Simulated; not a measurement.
Single-point calculation of CH₅BOSi

- system: CH₅BOSi
- method: RHF-CCSD(T), frozen core/def2-TZVPP

The geometry comes from this level: PBE0-D4/def2-TZVP.

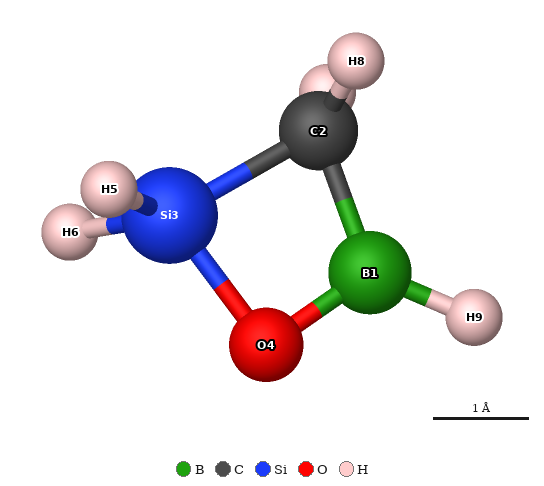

Figure 1. The input geometry (ball-and-stick view, seen at a tilt; atoms are numbered from 1 in the order of the input).

## Key numbers

- outcome: converged
- total energy: −11703.0322 eV
- mean-field energy: −11684.5175 eV
- CCSD correlation: −17.8101 eV
- (T) correction: −0.7046 eV
- T1 diagnostic: 0.013
- SCF solution under orbital rotations: stable
- hardware: 2 threads of Arm Neoverse V2, 23 GiB of memory available, shared host
- wall time: 59 s (CPU time 1.9 min)
- peak memory: 2.6 GiB

## Input file
```yaml
crystal:
  periodic: [false, false, false]
  atoms:
    - {symbol: B, position_ang: [0.538572, -0.942044, 0.522811]}
    - {symbol: C, position_ang: [0.050552, -0.338370, -0.877714]}
    - {symbol: Si, position_ang: [-0.526374, 0.979388, 0.297688]}
    - {symbol: O, position_ang: [0.158592, -0.035413, 1.479718]}
    - {symbol: H, position_ang: [0.139706, 2.306303, 0.276889]}
    - {symbol: H, position_ang: [-1.983290, 1.158387, 0.521607]}
    - {symbol: H, position_ang: [-0.703574, -0.928482, -1.400745]}
    - {symbol: H, position_ang: [0.847653, -0.089732, -1.580059]}
    - {symbol: H, position_ang: [1.116918, -1.952811, 0.798232]}
basis:
  gaussian: {orbitals: def2-TZVPP}
correlation: {method: ccsd_t}
```

Launched with:
```bash
dft run in.yaml --threads 2 --pin off --events-out ev --progress --plain --max-ram 4352MiB
```

## Output
```
Functional definition: HF
  name "HF"
  cite "Fock, Z. Phys. 61, 126 (1930) doi:10.1007/BF01340294"
  parent pbe
  exchange = exact_x
  correlation = 0
1200 factors; integrals over basis functions are off by at most 1.6e-3 eV
mean field evaluation 1: about -11680.1481 eV, gradient 4.3e1 eV
mean field evaluation 2: about -11680.3814 eV, gradient 4.3e1 eV
mean field evaluation 4: about -11684.4471 eV, gradient 4.4e0 eV
mean field evaluation 8: about -11684.5172 eV, gradient 2.3e-1 eV
mean field evaluation 16: about -11683.0504 eV, gradient 2.6e1 eV
mean field -11684.51751484 eV, -429.3980986201 hartree, gradient 7.2e-6 eV, S^2 0.000000; 0 other end points of the search recorded, 0 dependent functions left out
8 core orbitals not correlated: weight in the atoms' cores, before any rotation towards them, 1.000 or more for the frozen orbitals, at most 0.000 for the correlated occupied ones
reference -11684.51751484 eV, -429.3980986201 hartree; 11, 11 occupied and 186, 186 virtual orbitals, 1200 factors
second order -16.89152915 eV of doubles, -0.00000000 eV of singles
cycle   1  -17.27047915 eV  change   -3.8e-1 eV  update   9.5e-2
cycle   2  -17.71429428 eV  change   -4.4e-1 eV  update   2.9e-2
cycle   3  -17.82148645 eV  change   -1.1e-1 eV  update   1.6e-2
cycle   4  -17.81044400 eV  change    1.1e-2 eV  update   4.1e-3
cycle   5  -17.80977630 eV  change    6.7e-4 eV  update   2.0e-3
cycle   6  -17.81030840 eV  change   -5.3e-4 eV  update   5.9e-4
cycle   7  -17.81004411 eV  change    2.6e-4 eV  update   2.1e-4
cycle   8  -17.81005413 eV  change   -1.0e-5 eV  update   6.7e-5
cycle   9  -17.81008715 eV  change   -3.3e-5 eV  update   2.1e-5
cycle  10  -17.81007993 eV  change    7.2e-6 eV  update   7.7e-6
```

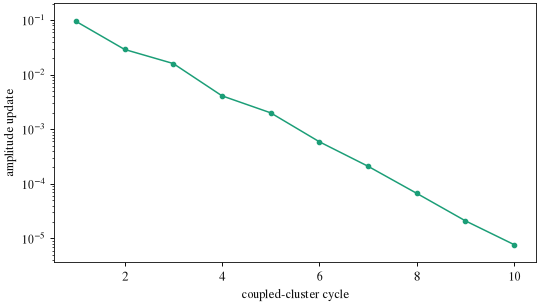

Figure 2. Convergence of the coupled-cluster equations: amplitude update against the coupled-cluster cycle. The residual falls at every step.

```
perturbative correction -0.70462268 eV, -0.0258944059 hartree
Total energy: -11703.03221745 eV, -430.0785013912 hartree
```
